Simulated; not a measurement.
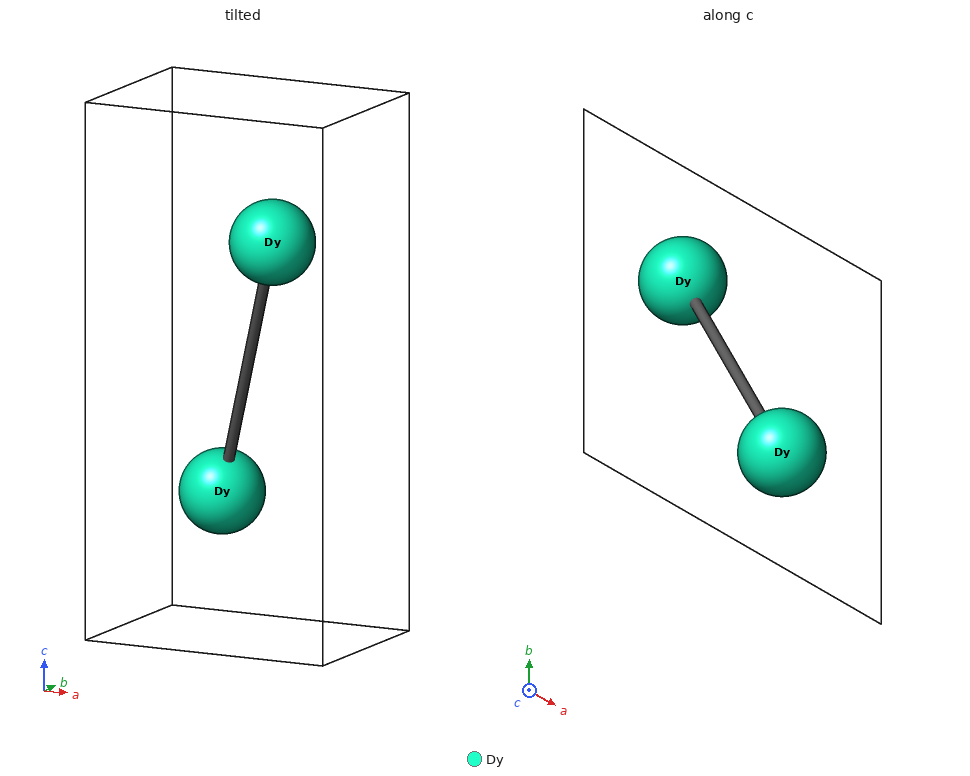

A ball-and-stick rendering, viewed slightly off an axis and along the c axis. One conventional unit cell is outlined, and atoms on its boundary appear in each equivalent place.

The composition is Dy.

Give the prototype.

Hexagonal close-packed (Mg type).

How far does the bonding extend?

The bonds build a three-dimensional framework.

Its origin is a structure as deposited in the Crystallography Open Database. Earlier steps of the study may have refined or changed the cell and positions. An electronic-structure calculation with the program was run on it.

Cost: the RPBE equation of state behind this (2 atoms in its input) took 4 min of wall time on 4 threads (processor not recorded). The program was a development build.
